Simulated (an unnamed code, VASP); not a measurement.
# MnGe: VASP beside the unnamed code, part 2 of 2

One calculation is typed for both programs; each brings its own data sets and cutoff. How far apart do they land?

VASP 6.6.1 and the unnamed code.

So far. Step 2 (unnamed code: single point, PBEsol): The run ends at a pressure of -4.18 GPa, with forces up to 0.069 eV/Å.

### Step 3. VASP: single point, PBEsol

Level of this step: PBEsol, spin-polarised from an antiferromagnetic start; plane waves and PAW (Mn_pv, Ge_d) (VASP).

The same cell, functional, mesh and smearing now go to VASP, with its own data sets and cutoff.

Lines of VASP's logs that name or quote its potential files are left out.

File INCAR:

```
SYSTEM = MnGe
PREC = Normal
ENCUT = 380
EDIFF = 1E-06
NELM = 150
ISMEAR = -1
SIGMA = 0.05
LREAL = .FALSE.
ALGO = Normal
GGA = PS
NBANDS = 68
ISPIN = 2
MAGMOM = 3.5 3.5 -3.5 -3.5 0 0 0 0
LMAXMIX = 4
LORBIT = 11
LWAVE = .FALSE.
LCHARG = .TRUE.
KPAR = 4
AMIX = 0.2
BMIX = 1E-04
AMIX_MAG = 0.8
BMIX_MAG = 1E-04
```

File POSCAR:

```
MnGe
1.0
    4.7250030600      0.0000000000      0.0000000000
    0.0000000000      4.7250030600      0.0000000000
    0.0000000000      0.0000000000      4.7250030600
Mn Ge
4 4
Direct
    0.6371118200      0.1371118200      0.3628881800
    0.1371118200      0.3628881800      0.6371118200
    0.3628881800      0.6371118200      0.1371118200
    0.8628881800      0.8628881800      0.8628881800
    0.3423633700      0.8423633700      0.6576366300
    0.8423633700      0.6576366300      0.3423633700
    0.6576366300      0.3423633700      0.8423633700
    0.1576366300      0.1576366300      0.1576366300
```

File KPOINTS:

```
Automatic mesh
0
Gamma
8 8 8
0 0 0
```

PAW data sets: Mn_pv and Ge_d (PBE family, release 64).

Launch:

```console
> mpirun -np 4 vasp_std
```

Numbers of over 12 decimals in the logs are rounded to 6 here.

Output:

```text
[banner, memory and clock lines left out]
running    4 mpi-ranks, on    1 nodes
 distrk:  each k-point on    1 cores,    4 groups
 distr:  one band on    1 cores,    1 groups

 POSCAR found type information on POSCAR MnGe
 POSCAR found :  2 types and       8 ions
|                                                                             |
|               ----> ADVICE to this user running VASP <----                  |
|                                                                             |
|     You enforced a specific xc type in the INCAR file but a different       |
|     [... a line on the potential file left out ...]
|     I HOPE YOU KNOW WHAT YOU ARE DOING!                                     |
|                                                                             |

 LDA part: xc-table for (Slater+PW92), standard interpolation
 POSCAR, INCAR and KPOINTS ok, starting setup
 FFT: planning ... GRIDC
 FFT: planning ... GRID_SOFT
 FFT: planning ... GRID
 WAVECAR not read
 entering main loop
       N       E                     dE             d eps       ncg     rms          rms(c)
DAV:   1     0.124939826721E+04    0.12494E+04   -0.42146E+04 43284   0.355E+03
DAV:   2     0.169815416443E+03   -0.10796E+04   -0.10399E+04 34000   0.900E+02
DAV:   3    -0.494110708723E+02   -0.21923E+03   -0.20891E+03 34096   0.255E+02
DAV:   4    -0.651311067937E+02   -0.15720E+02   -0.15382E+02 39788   0.745E+01
DAV:   5    -0.655949796345E+02   -0.46387E+00   -0.46228E+00 37864   0.148E+01    0.326E+01
DAV:   6    -0.600391162840E+02    0.55559E+01   -0.29068E+01 37564   0.319E+01    0.105E+01
DAV:   7    -0.598444569718E+02    0.19466E+00   -0.25214E+00 36816   0.109E+01    0.742E+00
DAV:   8    -0.596440320510E+02    0.20042E+00   -0.61251E-01 42452   0.519E+00    0.351E+00
DAV:   9    -0.595911303312E+02    0.52902E-01   -0.28289E-01 38952   0.309E+00    0.865E-01
DAV:  10    -0.595872598901E+02    0.38704E-02   -0.51023E-02 36384   0.175E+00    0.413E-01
DAV:  11    -0.595854328266E+02    0.18271E-02   -0.51514E-03 43516   0.693E-01    0.214E-01
DAV:  12    -0.595856155151E+02   -0.18269E-03   -0.14694E-03 34944   0.265E-01    0.113E-01
DAV:  13    -0.595856170367E+02   -0.15216E-05   -0.20247E-04 37428   0.931E-02    0.574E-02
DAV:  14    -0.595856239933E+02   -0.69566E-05   -0.57358E-05 42256   0.605E-02    0.288E-02
DAV:  15    -0.595856243430E+02   -0.34976E-06   -0.14612E-05 35872   0.266E-02    0.168E-02
DAV:  16    -0.595856256164E+02   -0.12733E-05   -0.39520E-06 26648   0.109E-02    0.106E-02
DAV:  17    -0.595856260544E+02   -0.43807E-06   -0.11051E-06 18400   0.526E-03
   1 F= -.59585626E+02 E0= -.59551171E+02  d E =-.689111E-01  mag=    -0.0000
```

OUTCAR, selected parts (step 3):

```text
ion  position               nearest neighbor table
   1  0.637  0.137  0.363-   5 2.41   6 2.47   7 2.47   8 2.47   8 2.65   6 2.65   7 2.65   4 2.90
                             2 2.90   4 2.90   3 2.90   3 2.90   2 2.90
   2  0.137  0.363  0.637-   6 2.41   5 2.47   7 2.47   8 2.47   7 2.65   8 2.65   5 2.65   4 2.90
                             1 2.90   3 2.90   4 2.90   3 2.90   1 2.90
   3  0.363  0.637  0.137-   7 2.41   6 2.47   5 2.47   8 2.47   8 2.65   5 2.65   6 2.65   4 2.90
                             1 2.90   2 2.90   1 2.90   4 2.90   2 2.90
   4  0.863  0.863  0.863-   8 2.41   6 2.47   7 2.47   5 2.47   6 2.65   7 2.65   5 2.65   1 2.90
                             2 2.90   2 2.90   3 2.90   3 2.90   1 2.90
   5  0.342  0.842  0.658-   1 2.41   2 2.47   3 2.47   4 2.47   4 2.65   2 2.65   3 2.65
   6  0.842  0.658  0.342-   2 2.41   1 2.47   3 2.47   4 2.47   3 2.65   4 2.65   1 2.65
   7  0.658  0.342  0.842-   3 2.41   2 2.47   1 2.47   4 2.47   4 2.65   1 2.65   2 2.65
   8  0.158  0.158  0.158-   4 2.41   2 2.47   3 2.47   1 2.47   2 2.65   3 2.65   1 2.65

  LATTYP: Found a simple cubic cell.
 ALAT       =     4.7250030600

 Subroutine GETGRP returns: Found 12 space group operations
 (whereof  3 operations were pure point group operations)

The static configuration has the point symmetry C_3 .
 The point group associated with its full space group is T   .

 Found    125 irreducible k-points:

   k-points           NKPTS =    125   k-points in BZ     NKDIM =    125   number of bands    NBANDS=     68

   dimension x,y,z NGX =    24 NGY =   24 NGZ =   24
   dimension x,y,z NGXF=    48 NGYF=   48 NGZF=   48

   ENCUT  =  380.0 eV  27.93 Ry    5.28 a.u.   7.51  7.51  7.51*2*pi/ulx,y,z

   NELECT =     108.0000    total number of electrons

 k-points in reciprocal lattice and weights: Automatic mesh
   0.00000000  0.00000000  0.00000000       0.002
   0.12500000  0.00000000  0.00000000       0.004
   0.00000000  0.12500000  0.00000000       0.004
   0.00000000  0.00000000  0.12500000       0.004
   0.25000000  0.00000000  0.00000000       0.004
   0.00000000  0.25000000  0.00000000       0.004
   0.00000000  0.00000000  0.25000000       0.004
   0.37500000  0.00000000  0.00000000       0.004
   0.00000000  0.37500000  0.00000000       0.004
[...]
0.50000000  0.37500000  0.50000000       0.004
   0.50000000  0.50000000  0.50000000       0.002

 average (electrostatic) potential at core
       1 -64.9669       2 -64.9669       3 -64.9669       4 -64.9669       5 -69.4308
       6 -69.4308       7 -69.4308       8 -69.4308

 E-fermi :   9.3153

 spin component 1
 k-point     1 :       0.0000    0.0000    0.0000
  band No.  band energies     occupation
    ...
     50       7.9768      1.00000
     51       8.1724      1.00000
     52       8.9221      0.99962
     53       9.1316      0.97525
     54       9.2288      0.84937
     55       9.4187      0.11227
     56      10.0080      0.00000
     57      10.1214      0.00000
     58      10.2963      0.00000
     59      10.6302      0.00000
    ...

 k-point     2 :       0.1250    0.0000    0.0000
  band No.  band energies     occupation
    ...
     49       7.8007      1.00000
     50       7.8892      1.00000
     51       8.2369      1.00000
     52       8.8361      0.99993
     53       9.1151      0.98207
     54       9.3694      0.25311
     55       9.3701      0.25027
     56       9.9813      0.00000
     57      10.0515      0.00000
     58      10.2462      0.00000
    ...

 k-point     3 :       0.0000    0.1250    0.0000
  band No.  band energies     occupation
    ...
     50       7.9643      1.00000
     51       8.1643      1.00000
     52       8.7809      0.99998
     53       9.1762      0.94174
     54       9.2935      0.60722
     55       9.4506      0.06262
     56       9.9562      0.00000
     57      10.0740      0.00000
     58      10.2908      0.00000
     59      10.6645      0.00000
    ...

 k-point     4 :       0.0000    0.0000    0.1250
  band No.  band energies     occupation
    ...
     50       8.0131      1.00000
     51       8.0655      1.00000
     52       8.8692      0.99987
     53       9.1288      0.97657
     54       9.2248      0.85932
     55       9.4657      0.04702
     56       9.9696      0.00000
     57      10.1796      0.00000
     58      10.2202      0.00000
     59      10.6587      0.00000
    ...

 k-point     5 :       0.2500    0.0000    0.0000
  band No.  band energies     occupation
    ...
     50       7.8065      1.00000
     51       8.2576      1.00000
     52       8.6993      1.00000
     53       9.1557      0.96049
     54       9.2457      0.80081
     55       9.5573      0.00785
     56       9.9065      0.00001
     57       9.9456      0.00000
     58      10.1345      0.00000
     59      10.8554      0.00000
    ...

 k-point     6 :       0.0000    0.2500    0.0000
  band No.  band energies     occupation
    ...
     49       7.6713      1.00000
     50       7.9369      1.00000
     51       8.2202      1.00000
     52       8.6296      1.00000
     53       9.0796      0.99112
     54       9.3236      0.45875
     55       9.5964      0.00360
     56       9.7777      0.00010
     57       9.9952      0.00000
     58      10.2604      0.00000
    ...

  Total       -5.3618941     -4.0318378     -4.6737117      0.0000000      0.0000000      0.0000000
  in kB      -81.4371443    -61.2360754    -70.9849400      0.0000000      0.0000000      0.0000000
  external PRESSURE =     -71.2193865 kB  Pullay stress =       0.0000000 kB

  energy-cutoff  :      380.00
  volume of cell :      105.49
      direct lattice vectors                 reciprocal lattice vectors
     4.725003060  0.000000000  0.000000000     0.211640075  0.000000000  0.000000000
     0.000000000  4.725003060  0.000000000     0.000000000  0.211640075  0.000000000
     0.000000000  0.000000000  4.725003060     0.000000000  0.000000000  0.211640075

 POSITION                                       TOTAL-FORCE (eV/Angst)
 -----------------------------------------------------------------------------------
      3.01036      0.64785      1.71465        -0.169620      0.057613      0.284814
      0.64785      1.71465      3.01036        -0.169620     -0.057613     -0.284814
      1.71465      3.01036      0.64785         0.169620      0.057613     -0.284814
      4.07715      4.07715      4.07715         0.169620     -0.057613      0.284814
      1.61767      3.98017      3.10734         0.012331      0.029159      0.037813
      3.98017      3.10734      1.61767         0.012331     -0.029159     -0.037813
      3.10734      1.61767      3.98017        -0.012331      0.029159     -0.037813
      0.74483      0.74483      0.74483        -0.012331     -0.029159      0.037813
 -----------------------------------------------------------------------------------
    total drift:                                0.000016      0.000009      0.000000

  FREE ENERGIE OF THE ION-ELECTRON SYSTEM (eV)
  ---------------------------------------------------
  free  energy   TOTEN  =       -59.5856260544 eV

  energy  without entropy=      -59.5167149640  energy(sigma->0) =      -59.55117051

 total charge
# of ion       s       p       d       tot
------------------------------------------
    1        0.293   6.302   5.218  11.814
    2        0.293   6.302   5.218  11.814
    3        0.293   6.302   5.218  11.814
    4        0.293   6.302   5.218  11.814
    5        1.124   1.258  10.104  12.486
    6        1.124   1.258  10.104  12.486
    7        1.124   1.258  10.104  12.486
    8        1.124   1.258  10.104  12.486
--------------------------------------------------
tot          5.669  30.239  61.291  97.199

 magnetization (x)
# of ion       s       p       d       tot
------------------------------------------
    1        0.013   0.016   1.639   1.669
    2        0.013   0.016   1.639   1.669
    3       -0.013  -0.016  -1.639  -1.669
    4       -0.013  -0.016  -1.639  -1.669
    5       -0.004   0.009  -0.002   0.003
    6       -0.004   0.009  -0.002   0.003
    7        0.004  -0.009   0.002  -0.003
    8        0.004  -0.009   0.002  -0.003
--------------------------------------------------
tot          0.000   0.000   0.000   0.000

[... 1 further part left out ...]
```

The run ends at a pressure of -7.12 GPa, with forces up to 0.34 eV/Å.

### Step 4. Differences

Known differences besides the PAW data sets themselves: the data sets hold 116 valence electrons in the unnamed code (default PAW (the set named soft_2) files) and 108 in VASP; the cutoff is 420 eV in the unnamed code and 380 eV in VASP (PREC = Normal); the unnamed code makes its cores anew for this functional, VASP keeps those of its PBE data sets; VASP leaves aspherical gradient terms in its spheres out (LASPH is not set), the unnamed code keeps them; site moments are counted in spheres of each program's own size. Total energies have different zeros and are not compared.

Compared:

| quantity | unnamed code | VASP | difference |
| --- | --- | --- | --- |
| pressure (GPa) | -4.18 | -7.12 | +2.94 |
| total moment (μB) | 7.74 | 0.00 | +7.74 |
| moment on Mn1 (μB) | 2.01 | 1.67 | +0.34 |
| moment on Mn2 (μB) | 2.01 | 1.67 | +0.34 |
| moment on Mn3 (μB) | 2.01 | -1.67 | +3.68 |
| moment on Mn4 (μB) | 2.01 | -1.67 | +3.68 |
| moment on Ge5 (μB) | -0.09 | 0.00 | -0.09 |
| moment on Ge6 (μB) | -0.09 | 0.00 | -0.09 |
| moment on Ge7 (μB) | -0.09 | 0.00 | -0.09 |
| moment on Ge8 (μB) | -0.09 | 0.00 | -0.09 |

Forces (eV/Å; atoms numbered as in POSCAR):

| atom | unnamed code x, y, z | VASP x, y, z |
| --- | --- | --- |
| Mn1 | -0.031, -0.031, 0.031 | -0.170, 0.058, 0.285 |
| Mn2 | -0.031, 0.031, -0.031 | -0.170, -0.058, -0.285 |
| Mn3 | 0.031, -0.031, -0.031 | 0.170, 0.058, -0.285 |
| Mn4 | 0.031, 0.031, 0.031 | 0.170, -0.058, 0.285 |
| Ge5 | 0.040, 0.040, -0.040 | 0.012, 0.029, 0.038 |
| Ge6 | 0.040, -0.040, 0.040 | 0.012, -0.029, -0.038 |
| Ge7 | -0.040, 0.040, 0.040 | -0.012, 0.029, -0.038 |
| Ge8 | -0.040, -0.040, -0.040 | -0.012, -0.029, 0.038 |

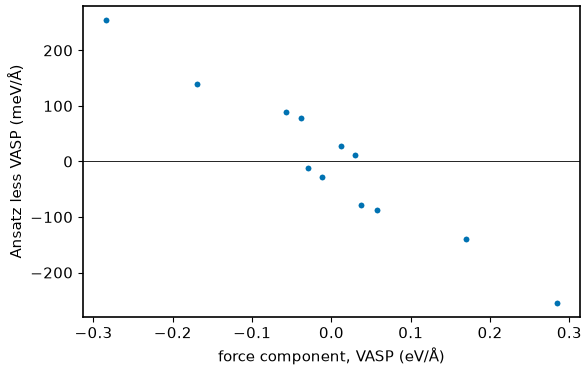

Difference of the force components against their size.

The forces differ by 128 meV/Å r.m.s., which is 92.4 % of the r.m.s. force of 0.14 eV/Å (both taken over all components). By their total or site moments the two runs ended in different magnetic states: unnamed code, which by default looks for lower states, left the typed order, and VASP kept to its start; the other differences may follow from that, so they don't measure the programs' precision.

### Step 5. Results

* difference in total moment (single point, PBEsol): 7.7 μB
* r.m.s. force difference (single point, PBEsol): 128 meV/Å
* difference in pressure (single point, PBEsol): 2.9 GPa

In words: The r.m.s. force difference is 128 meV/Å (single point, PBEsol), beyond the 12 meV/Å picked in this series as the mark of a large difference. The runs ended with unlike moments, so this pair says little about numerical agreement. Also far apart in the single point, PBEsol pair: the r.m.s. force difference, 128 meV/Å and the difference in pressure, 2.9 GPa. No further run was made for the single point, PBEsol pair; the unlike valence counts (116 against 108 electrons) are a candidate cause, untested here. How closely two codes agree says nothing of how well the functional describes the real material.

[Lines on the potential files, build, host, timing and source positions are cut from VASP's logs without a mark.]

[Logs are printed without paths, hosts, clocks, repeated set-up lines and the standing remarks that a program may print on its own settings, such as how far it seeks lower states.]

[Hosts, paths, dates, database ids (printed as entryN), source tags and the programs' standing remarks are cut or masked in the printed files.]
